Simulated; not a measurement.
# MgO: thermal expansion from first principles

Periclase (MgO) in the cubic space group Fm3̄m; a = 4.204 Å. Computed with r²SCAN phonons in the quasi-harmonic approximation.

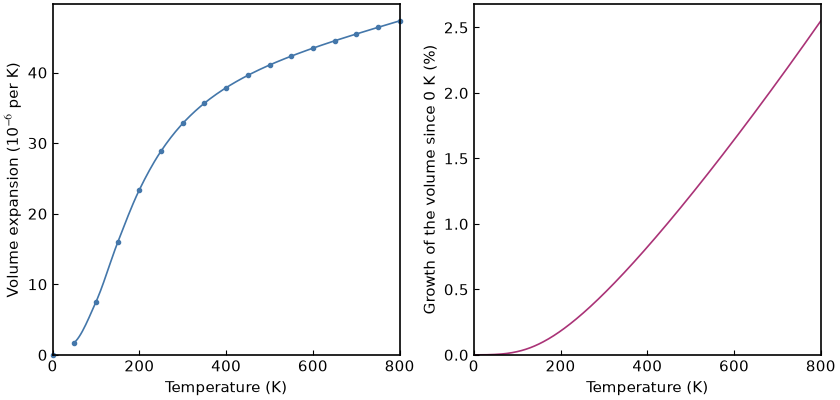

At 300 K the volume grows by 32.8 × 10⁻⁶ per kelvin, which is 10.9 × 10⁻⁶ for a length. From 0 to 800 K the volume grows by 2.55 % in all. The quasi-harmonic approximation behind this lets the phonons depend on the volume and on nothing else, which fails near melting.

Wall times in the study that this comes from, which may hold more runs than are used here (unnamed code, r2SCAN, MgO, 2 atoms), all on 8 threads of Intel Xeon 6975P-C (Granite Rapids), shared host:

| run | k-mesh | cutoff | q-mesh | wall time |
| --- | --- | --- | --- | --- |
| SCF | 8×8×8 | 500 eV | – | 0.34 s |
| cell relaxation | 10×10×10 | 500 eV | – | 1.2 s |
| cell relaxation | 12×12×12 | 500 eV | – | 1 s |
| DFPT phonons and thermal expansion | 12×12×12 | 580 eV | 4×4×4 | 15 min |
